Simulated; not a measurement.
**Geometry relaxation, with input and output: GeH₄**

The run: geometry relaxation of GeH₄. Method and program: RKS PBE0-D4/def2-TZVP.

Figures and captions count atoms from 1; the log counts them from 0 in places.

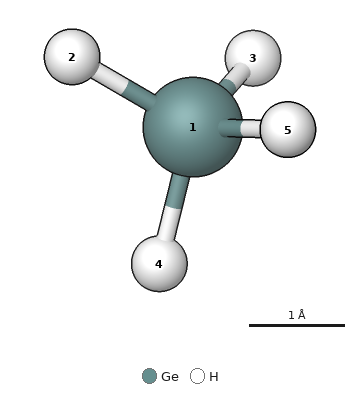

Figure 1. The input geometry (ball-and-stick view, seen at a tilt; atoms are numbered from 1 in the order of the input). Sticks mark near contacts.

### The input
```yaml
crystal:
  periodic: [false, false, false]
  atoms:
    - {symbol: Ge, position_ang: [0.248601, -0.050429, 2.029898]}
    - {symbol: H, position_ang: [0.928967, -0.389638, 3.363071]}
    - {symbol: H, position_ang: [0.667195, 1.355636, 1.581593]}
    - {symbol: H, position_ang: [-1.274762, -0.103548, 2.202330]}
    - {symbol: H, position_ang: [0.677122, -1.072002, 0.966543]}
basis:
  gaussian: {orbitals: def2-TZVP}
hamiltonian: {xc: pbe0, dispersion: d4}
relax: {f_tol: 0.005, max_steps: 200}
```

Machine: 4 threads of Arm Neoverse V2, 23 GiB of memory available, shared host.

Launched with:
```bash
dft run in.yaml --threads 4 --pin off --events-out ev --progress --plain --max-ram 9574MiB
```

### The program's output
```
Functional definition: PBE0
  name "PBE0"
  cite "Adamo & Barone, J. Chem. Phys. 110, 6158 (1999) doi:10.1063/1.478522"
  cite "Perdew, Burke & Ernzerhof, Phys. Rev. Lett. 77, 3865 (1996) doi:10.1103/PhysRevLett.77.3865"
  parent pbe
  parameter a = 0.25
  parameter kappa = 0.804
  parameter beta = 0.06672455060314922
  exchange = (1 - a)*pbe_x(kappa = kappa, mu = beta*pi^2/3) + a*exact_x
  correlation = pbe_c(beta = beta)
577 factors; their error is unknown
mean field evaluation 1: about -56575.1727 eV, gradient 1.6e1 eV
mean field evaluation 2: about -56575.3091 eV, gradient 1.4e1 eV
mean field evaluation 4: about -56575.4198 eV, gradient 3.0e-1 eV
mean field evaluation 8: about -56575.6935 eV, gradient 1.8e-4 eV
mean field -56575.69348516 eV, -2079.1183871974 hartree, gradient 3.2e-5 eV, S^2 0.000000; 0 other end points of the search recorded, 0 dependent functions left out
the calculation of the forces begins
reference -56575.69350880 eV, -2079.1183880661 hartree; 18, 18 occupied and 54, 54 virtual orbitals, 577 factors
relax step   1: F+E_penalty+E_count = -56575.72874046 eV  Δ(F+E_penalty+E_count) = +0.000e0 eV  max|allowed force component| = 3.185e-2 eV/Å  Δτ_max = 0.0000 Å  (19 SCF iters, accepted)
these checks for a lower state are left out or cut short: starts, cluster_reference, orbital_swaps, neighbouring_geometries, increment
577 factors; their error is unknown
mean field -56575.69353207 eV, -2079.1183889210 hartree, gradient 6.7e-5 eV, S^2 0.000000; 0 other end points of the search recorded, 0 dependent functions left out
the calculation of the forces begins
reference -56575.69355570 eV, -2079.1183897897 hartree; 18, 18 occupied and 54, 54 virtual orbitals, 577 factors
relax step   2: F+E_penalty+E_count = -56575.72878742 eV  Δ(F+E_penalty+E_count) = -4.696e-5 eV  max|allowed force component| = 4.597e-3 eV/Å  Δτ_max = 0.0025 Å  (16 SCF iters, accepted)
577 factors; their error is unknown
mean field evaluation 16: about -56575.4200 eV, gradient 1.0e-1 eV
mean field -56575.69353207 eV, -2079.1183889210 hartree, gradient 6.7e-5 eV, S^2 0.000000; 1 other end points of the search recorded, 0 dependent functions left out
the calculation of the forces begins
reference -56575.69355570 eV, -2079.1183897897 hartree; 18, 18 occupied and 54, 54 virtual orbitals, 577 factors
Total energy: -56575.72881106 eV, -2079.1196854000 hartree
Atom 0 at     0.249531    -0.052244     2.028411 Å, force     0.001549    -0.002082    -0.000100 eV/Å
Atom 1 at     0.928015    -0.387718     3.363100 Å, force     0.000796    -0.002027    -0.000941 eV/Å
Atom 2 at     0.666419     1.355672     1.583573 Å, force     0.001307     0.001049    -0.002698 eV/Å
Atom 3 at    -1.273909    -0.102514     2.203017 Å, force    -0.002306    -0.001380    -0.000857 eV/Å
Atom 4 at     0.677067    -1.073178     0.965334 Å, force    -0.001346     0.004440     0.004597 eV/Å
Dipole moment:     0.000076    -0.000190    -0.000231 e Å
```

### Trajectory as extended XYZ (Å, eV, eV/Å), 2 frames, from step=1 to step=2
```
5
Properties=species:S:1:pos:R:3:forces:R:3 step=1 energy=-56575.72874
Ge    0.2486   -0.0504    2.0299    0.0185  -0.0319  -0.0184
H     0.9290   -0.3896    3.3631   -0.0061   0.0084  -0.0027
H     0.6672    1.3556    1.5816   -0.0020   0.0069   0.0054
H    -1.2748   -0.1035    2.2023   -0.0040   0.0050   0.0043
H     0.6771   -1.0720    0.9665   -0.0064   0.0116   0.0114
5
Properties=species:S:1:pos:R:3:forces:R:3 step=2 energy=-56575.72879
Ge    0.2495   -0.0522    2.0284    0.0015  -0.0021  -0.0001
H     0.9280   -0.3877    3.3631    0.0008  -0.0020  -0.0009
H     0.6664    1.3557    1.5836    0.0013   0.0010  -0.0027
H    -1.2739   -0.1025    2.2030   -0.0023  -0.0014  -0.0009
H     0.6771   -1.0732    0.9653   -0.0013   0.0044   0.0046
```

### Key numbers

| quantity | value |
| --- | --- |
| outcome | converged |
| total energy | −56575.7288 eV |
| mean-field energy | −56575.6936 eV |
| dispersion energy | −0.0353 eV |
| SCF solution under orbital rotations | stable |
| largest force (length of the vector) at the end | 0.007 eV/Å |
| dipole moment | 0.00 D |
| wall time | 0.8 s (CPU time 2.6 s) |
| peak memory | 0.47 GiB |
